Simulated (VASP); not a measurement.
**Lattice of HgBr2 across functionals**

Aim: relax HgBr2 at several levels and hold each cell against experiment. The levels: PBEsol, LDA, PBE and r2SCAN. LASPH is on for some levels and off for others; the table marks which. The start is a cell from a database of measured crystal structures.

Main program and level: VASP 6.6.1; PBEsol; plane waves and PAW (Hg, Br), in the first sound run; inputs show where later runs differ.

## Step 1: Starting point

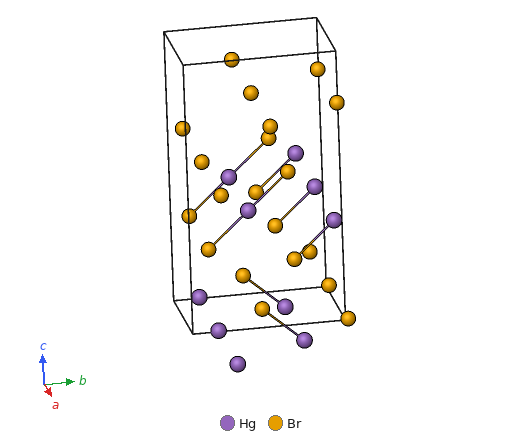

The cell as given, slightly off an axis (mercury purple, bromine orange). 2×1×1 cells are drawn. This picture shows the conventional cell, with its axes. Bonds to atoms that aren't drawn are left out. Some periodic images of atoms are drawn too.

Coordinates:

```
Hg Br
1.0
     2.31400   -3.40100    0.00000
     2.31400    3.40100    0.00000
     0.00000    0.00000   12.47600
Hg Br
2 4
Direct
  0.83130 0.16870 0.49590
  0.16870 0.83130 0.99590
  0.09940 0.90060 0.36540
  0.90060 0.09940 0.86540
  0.43630 0.56370 0.12670
  0.56370 0.43630 0.62670
```

## Step 2: Relaxation with PBEsol

Properties are meant for the cell that this level of theory prefers, so cell and atoms are relaxed first (ISIF = 3) until forces and stress are small; EDIFFG sets the threshold. PBEsol restores the gradient expansion of exchange and is tuned for the cells of solids.

The input, INCAR:

```
SYSTEM = HgBr2
PREC = Accurate
ENCUT = 520
EDIFF = 1E-06
NELM = 100
ISMEAR = -1
SIGMA = 0.05
LREAL = .FALSE.
ALGO = Normal
GGA = PS
NBANDS = 32
LORBIT = 11
LWAVE = .FALSE.
LCHARG = .FALSE.
KPAR = 2
IBRION = 2
NSW = 60
ISIF = 3
EDIFFG = -0.01
```

The input, POSCAR:

```
HgBr2
1.0
    2.3140000000     -3.4010000000      0.0000000000
    2.3140000000      3.4010000000      0.0000000000
    0.0000000000      0.0000000000     12.4760000000
Hg Br
2 4
Direct
    0.8313000000      0.1687000000      0.4959000000
    0.1687000000      0.8313000000      0.9959000000
    0.0994000000      0.9006000000      0.3654000000
    0.9006000000      0.0994000000      0.8654000000
    0.4363000000      0.5637000000      0.1267000000
    0.5637000000      0.4363000000      0.6267000000
```

The input, KPOINTS:

```
Automatic mesh
0
Gamma
6 6 2
0 0 0
```

Potentials, in the order of the species: Hg and Br (PBE family, release 64).

Started as:

```
> mpirun -np 2 vasp_std
```

What it wrote:

```text
[banner, memory and clock lines left out]
running    2 mpi-ranks, on    1 nodes
 distrk:  each k-point on    1 cores,    2 groups
 distr:  one band on    1 cores,    1 groups

 POSCAR found type information on POSCAR HgBr
 POSCAR found :  2 types and       6 ions
|                                                                             |
|               ----> ADVICE to this user running VASP <----                  |
|                                                                             |
|     You enforced a specific xc type in the INCAR file but a different       |
|     [... a line on the potential file left out ...]
|     I HOPE YOU KNOW WHAT YOU ARE DOING!                                     |
|                                                                             |

 LDA part: xc-table for (Slater+PW92), standard interpolation
 POSCAR, INCAR and KPOINTS ok, starting setup
 FFT: planning ... GRIDC
 FFT: planning ... GRID_SOFT
 FFT: planning ... GRID
 WAVECAR not read
 entering main loop
       N       E                     dE             d eps       ncg     rms          rms(c)
DAV:   1     0.382165106074E+03    0.38217E+03   -0.23091E+04  1664   0.141E+03
DAV:   2     0.157100835834E+02   -0.36646E+03   -0.35627E+03  2024   0.308E+02
DAV:   3    -0.119773268714E+02   -0.27687E+02   -0.27552E+02  2008   0.839E+01
DAV:   4    -0.122960746338E+02   -0.31875E+00   -0.31854E+00  1784   0.989E+00
DAV:   5    -0.122996155890E+02   -0.35410E-02   -0.35403E-02  1992   0.100E+00    0.132E+01
DAV:   6    -0.111823456467E+02    0.11173E+01   -0.21885E+00  1864   0.176E+01    0.106E+01
DAV:   7    -0.111255802564E+02    0.56765E-01   -0.12061E+00  1880   0.611E+00    0.404E+00
DAV:   8    -0.111113611451E+02    0.14219E-01   -0.26089E-01  1728   0.480E+00    0.813E-01
DAV:   9    -0.111081767953E+02    0.31843E-02   -0.25600E-02  1776   0.171E+00    0.290E-01
DAV:  10    -0.111082456828E+02   -0.68888E-04   -0.24678E-03  1944   0.327E-01    0.115E-01
DAV:  11    -0.111082819185E+02   -0.36236E-04   -0.23826E-04  2000   0.115E-01    0.507E-02
DAV:  12    -0.111083039989E+02   -0.22080E-04   -0.62697E-05  1896   0.460E-02    0.220E-02
DAV:  13    -0.111083012327E+02    0.27662E-05   -0.16476E-05  1840   0.361E-02    0.598E-03
DAV:  14    -0.111083020147E+02   -0.78204E-06   -0.27915E-06  1776   0.876E-03
   1 F= -.11108302E+02 E0= -.11108302E+02  d E =-.111083E+02
 curvature:   0.00 expect dE= 0.000E+00 dE for cont linesearch  0.000E+00
 trial: gam= 0.00000 g(F)=  0.149E-01 g(S)=  0.331E-01 ort = 0.000E+00 (trialstep = 0.100E+01)
 search vector abs. value=  0.479E-01
 bond charge predicted
       N       E                     dE             d eps       ncg     rms          rms(c)
DAV:   1    -0.113176590362E+02   -0.20936E+00   -0.69163E+00  1664   0.182E+01    0.347E+00
DAV:   2    -0.111526338463E+02    0.16503E+00   -0.48173E-01  1672   0.583E+00    0.154E+00
DAV:   3    -0.111273880906E+02    0.25246E-01   -0.44781E-02  1784   0.131E+00    0.131E+00
DAV:   4    -0.111184224991E+02    0.89656E-02   -0.13832E-02  1728   0.613E-01    0.242E-01
DAV:   5    -0.111179085423E+02    0.51396E-03   -0.23086E-03  1816   0.383E-01    0.138E-01
DAV:   6    -0.111179541621E+02   -0.45620E-04   -0.30477E-04  1808   0.103E-01    0.874E-02
DAV:   7    -0.111179410955E+02    0.13067E-04   -0.70015E-05  1800   0.724E-02    0.329E-02
DAV:   8    -0.111179424543E+02   -0.13588E-05   -0.15472E-05  1904   0.272E-02    0.101E-02
DAV:   9    -0.111179430603E+02   -0.60600E-06   -0.19891E-06  1312   0.912E-03
   2 F= -.11117943E+02 E0= -.11117943E+02  d E =-.964105E-02
[... from here on, the cycles between the ionic steps are left out ...]
   3 F= -.11122973E+02 E0= -.11122973E+02  d E =-.146713E-01
   4 F= -.11125641E+02 E0= -.11125641E+02  d E =-.266797E-02
   5 F= -.11132362E+02 E0= -.11132362E+02  d E =-.938842E-02
   6 F= -.11139479E+02 E0= -.11139479E+02  d E =-.165054E-01
   7 F= -.11139792E+02 E0= -.11139792E+02  d E =-.168184E-01
   8 F= -.11138927E+02 E0= -.11138927E+02  d E =0.864389E-03
   9 F= -.11140650E+02 E0= -.11140650E+02  d E =-.858152E-03
  10 F= -.11142594E+02 E0= -.11142594E+02  d E =-.194448E-02
  11 F= -.11143519E+02 E0= -.11143519E+02  d E =-.286929E-02
  12 F= -.11144010E+02 E0= -.11144010E+02  d E =-.491114E-03
  13 F= -.11144116E+02 E0= -.11144116E+02  d E =-.597080E-03
  14 F= -.11144870E+02 E0= -.11144870E+02  d E =-.753518E-03
  15 F= -.11146326E+02 E0= -.11146326E+02  d E =-.220960E-02
  16 F= -.11145798E+02 E0= -.11145798E+02  d E =-.168204E-02
  17 F= -.11146661E+02 E0= -.11146661E+02  d E =-.254432E-02
  18 F= -.11146721E+02 E0= -.11146721E+02  d E =-.605285E-04
  19 F= -.11146924E+02 E0= -.11146924E+02  d E =-.263412E-03
 curvature:  -4.49 expect dE=-0.494E-03 dE for cont linesearch -0.342E-06
 trial: gam= 0.14718 g(F)=  0.186E-04 g(S)=  0.915E-04 ort =-0.191E-04 (trialstep = 0.168E+01)
 search vector abs. value=  0.208E-03
 bond charge predicted
       N       E                     dE             d eps       ncg     rms          rms(c)
DAV:   1    -0.111475093243E+02   -0.58502E-03   -0.74291E-02  1664   0.140E+00    0.120E-01
DAV:   2    -0.111471989118E+02    0.31041E-03   -0.13654E-03  1840   0.215E-01    0.666E-02
DAV:   3    -0.111470754838E+02    0.12343E-03   -0.16398E-04  1792   0.784E-02    0.270E-02
DAV:   4    -0.111470627019E+02    0.12782E-04   -0.21625E-05  1840   0.278E-02    0.141E-02
DAV:   5    -0.111470615251E+02    0.11768E-05   -0.16785E-06  1064   0.877E-03    0.502E-03
DAV:   6    -0.111470616559E+02   -0.13085E-06   -0.60385E-07   856   0.462E-03
  20 F= -.11147062E+02 E0= -.11147062E+02  d E =-.137703E-03
 trial-energy change:   -0.000138  1 .order   -0.000137   -0.000180   -0.000094
 step:   3.5164(harm=  3.5164)  dis= 0.00296  next Energy=   -11.147113 (dE=-0.189E-03)
 reached required accuracy - stopping structural energy minimisation
```

Wall time 14 min (2 MPI ranks of AMD EPYC 7R43, shared host); peak memory 0.76 GiB.

Lines that name or quote the potential files are left out of all logs, and their timing lines are given in words.

From OUTCAR (step 2):

```text
ion  position               nearest neighbor table
   1  0.831  0.169  0.496-   6 2.44   3 2.44   3 3.24   3 3.24   6 3.24   6 3.24
   2  0.169  0.831  0.996-   5 2.44   4 2.44   4 3.24   4 3.24   5 3.24   5 3.24
   3  0.099  0.901  0.365-   1 2.44   1 3.24   1 3.24
   4  0.901  0.099  0.865-   2 2.44   2 3.24   2 3.24
   5  0.436  0.564  0.127-   2 2.44   2 3.24   2 3.24
   6  0.564  0.436  0.627-   1 2.44   1 3.24   1 3.24

  LATTYP: Found a base centered orthorhombic cell.
 ALAT       =     4.6280000000
 B/A-ratio  =     1.4697493518
 C/A-ratio  =     2.6957649092

 Subroutine GETGRP returns: Found  4 space group operations
 (whereof  2 operations were pure point group operations)

The static configuration has the point symmetry C_1h.
 The point group associated with its full space group is C_2v.

 Found     26 irreducible k-points:

   k-points           NKPTS =     26   k-points in BZ     NKDIM =     26   number of bands    NBANDS=     32

   dimension x,y,z NGX =    32 NGY =   32 NGZ =   96
   dimension x,y,z NGXF=    64 NGYF=   64 NGZF=  192

   ENCUT  =  520.0 eV  38.22 Ry    6.18 a.u.   7.65  7.65 23.20*2*pi/ulx,y,z

   NELECT =      52.0000    total number of electrons

 k-points in reciprocal lattice and weights: Automatic mesh
   0.00000000  0.00000000  0.00000000       0.014
   0.16666667  0.00000000  0.00000000       0.056
   0.33333333  0.00000000  0.00000000       0.056
   0.50000000  0.00000000  0.00000000       0.028
   0.16666667  0.16666667  0.00000000       0.028
   0.33333333  0.16666667  0.00000000       0.056
   0.50000000  0.16666667  0.00000000       0.056
  -0.33333333  0.16666667  0.00000000       0.056
  -0.16666667  0.16666667  0.00000000       0.028
[...]
-0.33333333  0.33333333  0.50000000       0.028
   0.50000000  0.50000000  0.50000000       0.014

 average (electrostatic) potential at core
       1 -42.2908       2 -42.2908       3 -65.0221       4 -65.0221       5 -65.0163
       6 -65.0163

 E-fermi :   0.4924

 k-point     1 :       0.0000    0.0000    0.0000
  band No.  band energies     occupation
    ...
     22      -1.0302      2.00000
     23      -1.0097      2.00000
     24      -0.9036      2.00000
     25      -0.6878      2.00000
     26      -0.6607      2.00000
     27       1.4802      0.00000
     28       2.5647      0.00000
     29       4.2017      0.00000
     30       4.2088      0.00000
     31       5.9148      0.00000
    ...

 k-point     2 :       0.1667    0.0000    0.0000
  band No.  band energies     occupation
    ...
     22      -1.2718      2.00000
     23      -1.2662      2.00000
     24      -0.9769      2.00000
     25      -0.8128      2.00000
     26      -0.6681      2.00000
     27       2.0044      0.00000
     28       2.5988      0.00000
     29       4.8245      0.00000
     30       4.8636      0.00000
     31       5.6468      0.00000
    ...

 k-point     3 :       0.3333    0.0000    0.0000
  band No.  band energies     occupation
    ...
     22      -1.3791      2.00000
     23      -1.3198      2.00000
     24      -0.9885      2.00000
     25      -0.8221      2.00000
     26      -0.6659      2.00000
     27       2.2450      0.00000
     28       2.5294      0.00000
     29       4.7036      0.00000
     30       5.0665      0.00000
     31       6.2726      0.00000
    ...

  Total        0.0287886      0.0462355     -0.0433254      0.0000000      0.0000000      0.0000000
  in kB        0.2380543      0.3823235     -0.3582594      0.0000000      0.0000000      0.0000000
  external PRESSURE =       0.0873728 kB  Pullay stress =       0.0000000 kB

  energy-cutoff  :      520.00
  volume of cell :      193.76
      direct lattice vectors                 reciprocal lattice vectors
     2.243496955 -3.396786590  0.000000000     0.222866360 -0.147197943  0.000000000
     2.243496955  3.396786590  0.000000000     0.222866360  0.147197943  0.000000000
     0.000000000  0.000000000 12.712520321     0.000000000  0.000000000  0.078662608

 POSITION                                       TOTAL-FORCE (eV/Angst)
 -----------------------------------------------------------------------------------
      2.24350     -2.28128      6.30325         0.000000     -0.003618      0.005065
      2.24350      2.28128     12.65951         0.000000      0.003618      0.005065
      2.24350      2.57745      4.70358         0.000000     -0.001826     -0.006030
      2.24350     -2.57745     11.05984         0.000000      0.001826     -0.006030
      2.24350      0.35156      1.55314         0.000000      0.006787      0.000965
      2.24350     -0.35156      7.90940         0.000000     -0.006787      0.000965
 -----------------------------------------------------------------------------------
    total drift:                               -0.000000     -0.000000     -0.000310

  FREE ENERGIE OF THE ION-ELECTRON SYSTEM (eV)
  ---------------------------------------------------
  free  energy   TOTEN  =       -11.1470616559 eV

  energy  without entropy=      -11.1470616558  energy(sigma->0) =      -11.14706166

 reached required accuracy - stopping structural energy minimisation

 total charge
# of ion       s       p       d       tot
------------------------------------------
    1        0.676   0.305   9.416  10.397
    2        0.676   0.305   9.416  10.397
    3        1.614   3.169   0.019   4.802
    4        1.614   3.169   0.019   4.802
    5        1.613   3.169   0.019   4.802
    6        1.613   3.169   0.019   4.802
--------------------------------------------------
tot          7.805  13.287  18.909  40.001

[... 3 further parts left out ...]
```

The gap is read on the k-mesh alone, so it is an upper bound where the band edges lie off the mesh. The PAW data sets were made with PBE, which is usual practice but a small mismatch for other functionals. The run keeps the 4 symmetry operations of its start, so it cannot find a distortion of lower symmetry.

Relaxation path:

| step | energy less that of the first step (eV) | largest force (eV/Å) | pressure (GPa) | volume (Å³) |
| --- | --- | --- | --- | --- |
| 1 | 0.0000 | 0.2843 | 0.76 | 196.37 |
| 2 | -0.0096 | 0.1518 | -0.68 | 200.80 |
| 3 | -0.0147 | 0.0866 | -0.17 | 199.13 |
| 4 | -0.0173 | 0.0830 | -0.16 | 198.45 |
| 5 | -0.0241 | 0.0710 | -0.10 | 196.42 |
| 6 | -0.0312 | 0.0547 | 0.07 | 192.34 |
| 7 | -0.0315 | 0.0553 | 0.14 | 191.13 |
| 8 | -0.0306 | 0.1043 | -0.37 | 191.99 |
| 9 | -0.0323 | 0.0323 | -0.06 | 191.48 |
| 10 | -0.0343 | 0.0300 | -0.01 | 191.03 |
| 11 | -0.0352 | 0.0288 | 0.10 | 190.43 |
| 12 | -0.0357 | 0.0667 | -0.14 | 191.70 |
| 13 | -0.0358 | 0.0485 | -0.07 | 191.33 |
| 14 | -0.0366 | 0.0403 | -0.05 | 191.58 |
| 15 | -0.0380 | 0.0224 | 0.03 | 192.32 |
| 16 | -0.0375 | 0.0506 | 0.19 | 193.80 |
| 17 | -0.0384 | 0.0247 | 0.09 | 192.96 |
| 18 | -0.0384 | 0.0376 | -0.10 | 194.39 |
| 19 | -0.0386 | 0.0111 | -0.02 | 193.72 |
| 20 | -0.0388 | 0.0069 | 0.01 | 193.76 |

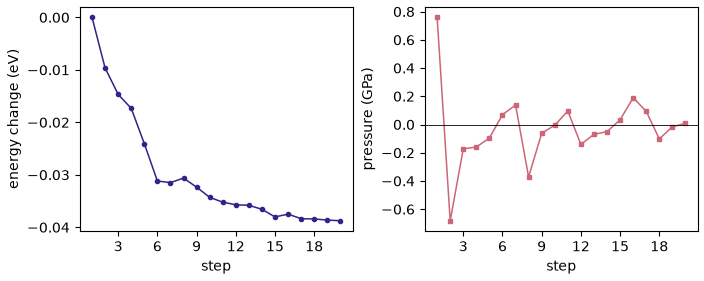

Energy and pressure along the relaxation.

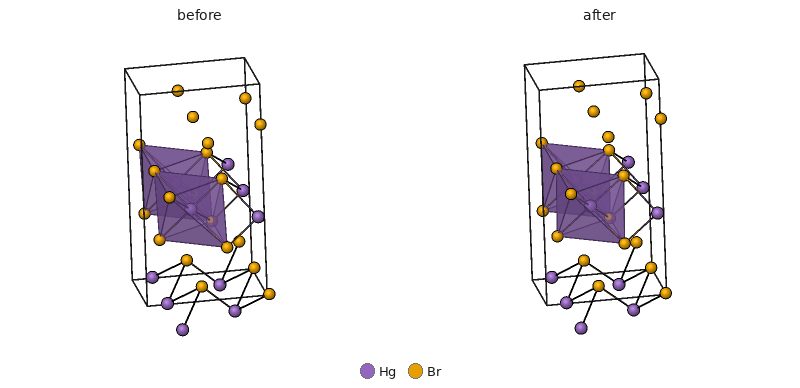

Before and after, at one scale. Bonds to atoms that aren't drawn are left out.

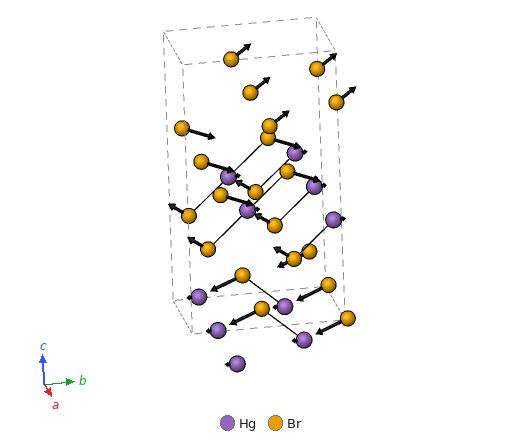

Displacements in the relaxation, exaggerated, measured against the changing cell; the longest in the cell stands for 0.16 Å. Bonds to atoms that aren't drawn are left out. 2×1×1 conventional cells are drawn. Some periodic images of atoms are drawn too.

| conventional cell, symmetrised | before | after | change |
| --- | --- | --- | --- |
| a (Å) | 4.628 | 4.487 | -3.0 % |
| b (Å) | 6.802 | 6.794 | -0.1 % |
| c (Å) | 12.476 | 12.713 | +1.9 % |
| volume (Å³/atom) | 32.73 | 32.29 | -1.3 % |

The atoms that moved most (Å, as changes of fractional coordinates times the final cell):

| atom | dx | dy | dz | length |
| --- | --- | --- | --- | --- |
| Br4 | 0.000 | 0.144 | 0.058 | 0.155 |
| Br3 | 0.000 | -0.144 | 0.058 | 0.155 |
| Br6 | 0.000 | 0.081 | -0.058 | 0.100 |
| Br5 | 0.000 | -0.081 | -0.058 | 0.100 |
| Hg1 | 0.000 | -0.031 | -0.001 | 0.031 |
| Hg2 | 0.000 | 0.031 | -0.001 | 0.031 |

Final coordinates:

```xyz
6
Lattice="2.2435 -3.3968 0.0000 2.2435 3.3968 0.0000 0.0000 0.0000 12.7125" Properties=species:S:1:pos:R:3 pbc="T T T"
Hg    2.2435   -2.2813    6.3032
Hg    2.2435    2.2813   12.6595
Br    2.2435    2.5774    4.7036
Br    2.2435   -2.5774   11.0598
Br    2.2435    0.3516    1.5531
Br    2.2435   -0.3516    7.9094
```

This step gave:

```yaml
electrons: 52
bands: 32
irreducible_k_points: 26
symmetry_operations: 4
free_energy_toten: -11.15 eV
fermi_energy: 0.4924 eV
pressure: 0.008737 GPa
metallic: no
valence_top_at_k: 0, 0, 0.5
conduction_bottom_at_k: 0, 0, 0
least_direct_gap_at_k: 0, 0, 0
scf_cycles_over_all_ionic_steps: 154
gap_on_the_k_mesh: 2.111 eV
least_direct_gap_on_the_k_mesh: 2.141 eV
```

It ends with a largest force of 0.007 eV/Å and a pressure of 0.01 GPa. The volume lies -1.3 % from that of the database's start, which holds the thermal and zero-point expansion of its experiment. The conventional cell has a = 4.487, b = 6.794 and c = 12.713 Å.

(Part 1 of 3 ends here.)

[Lines on the potential files, build, host, timing and source positions are cut from VASP's logs without a mark.]

[Logs are printed without paths, hosts, clocks, repeated set-up lines and the standing remarks that a program may print on its own settings, such as how far it seeks lower states.]

[Hosts, paths, dates, database ids (printed as entryN), source tags and the programs' standing remarks are cut or masked in the printed files.]

[A measured line is paired with the nearest computed mode of its activity, which favours agreement.]

[In band tables of VASP the shares of atoms and orbitals are scaled to a sum of 1 inside the atoms' spheres.]
